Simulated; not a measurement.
# Diamond: how far functionals differ on the gap

Diamond (C), cubic, space group Fd3̄m (No. 227), a = 3.567 Å. Every run used the same cell, in the unnamed code. The run uses the measured cell.

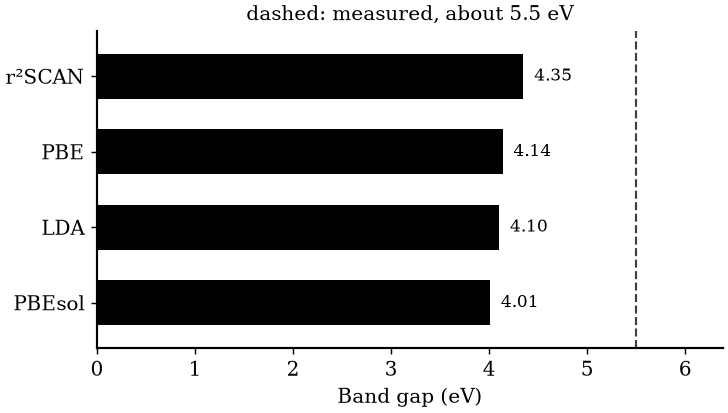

PBEsol gives the smallest gap, 4.01 eV, and r²SCAN the largest, 4.35 eV. Beside the measured gap of about 5.5 eV, PBEsol lies 27 % too low and r²SCAN 21 % too low. All place the valence top at Γ and the conduction bottom between Γ and X.

Values given without a source come from calculations.

Wall times in the study that this comes from, which may hold more runs than are used here (PBEsol, C, 2 atoms), all on 4 threads of Intel Xeon Platinum 8559C (Emerald Rapids), shared host:

| program | run | k-mesh | cutoff | dense mesh | runs | wall time |
| --- | --- | --- | --- | --- | --- | --- |
| unnamed code | SCF | 8×8×8 | 420 eV | – | 3 | 0.18 to 0.47 s each |
| unnamed code | SCF | 12×12×12 | 420 eV | – | 1 | 0.27 s |
| unnamed code | SCF, dense-mesh levels and bands, from a saved state | 12×12×12 | 420 eV | 24×24×24 | 1 | 0.63 s |
| unnamed code | SCF and states at listed k-points, from a saved state | 12×12×12 | 420 eV | – | 3 | 0.32 to 0.37 s each |
| BoltzTraP2 | BoltzTraP2 interpolation and integration | – | – | 24×24×24 | 1 | 9.7 s |
| unnamed code | SCF and states at listed k-points | 8×8×8 | 420 eV | – | 4 | 0.23 to 0.31 s each |
| unnamed code | relaxation of atoms and states at listed k-points | 8×8×8 | 420 eV | – | 2 | 0.59 to 0.65 s each |
| unnamed code | DFPT phonons | 12×12×12 | 420 eV | – | 1 | 4.3 s |
